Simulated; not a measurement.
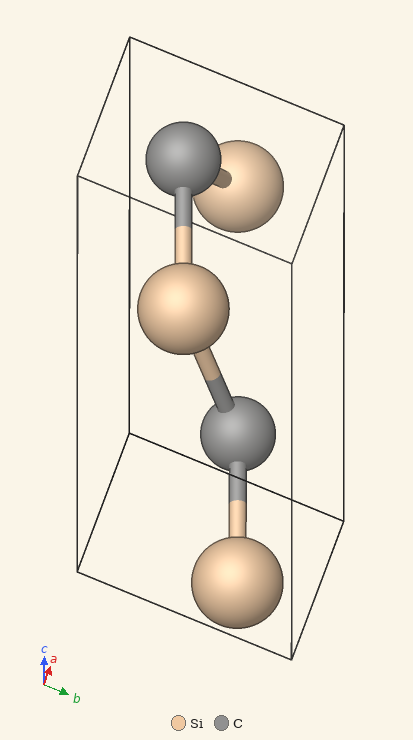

This ball-and-stick model is shown from a general direction. The outline marks the unit cell.

SiC, a = 3.05 Å, b = 3.05 Å, c = 5.03 Å, α = 89.71°, β = 89.73°, γ = 118.68°.

Setup: DFT r2SCAN, scalar-relativistic, plane waves, PAW; plane-wave cutoff 500 eV, k-grid 12×12×4, Gaussian smearing of 0.05 eV, no spin polarisation.

### Metal or not?

A semiconductor at this level, with a gap of 2.53 eV on the k-mesh (the true edges may lie between mesh points, so the gap can be somewhat smaller).

The model was built from a structure as deposited in the Crystallography Open Database. The cell was then strained or its atoms displaced on purpose. The atoms were relaxed in a fixed cell with the program, DFT r2SCAN, scalar-relativistic, plane waves, PAW.

Cost: the r2SCAN relaxation behind this (4 atoms in its input) took 7.2 min (wall time) on one thread of Intel Xeon at 2.5 GHz (Skylake/Cascade Lake), with a peak memory of 0.65 GiB. The host was shared, so the time is rough. The program was a development build.
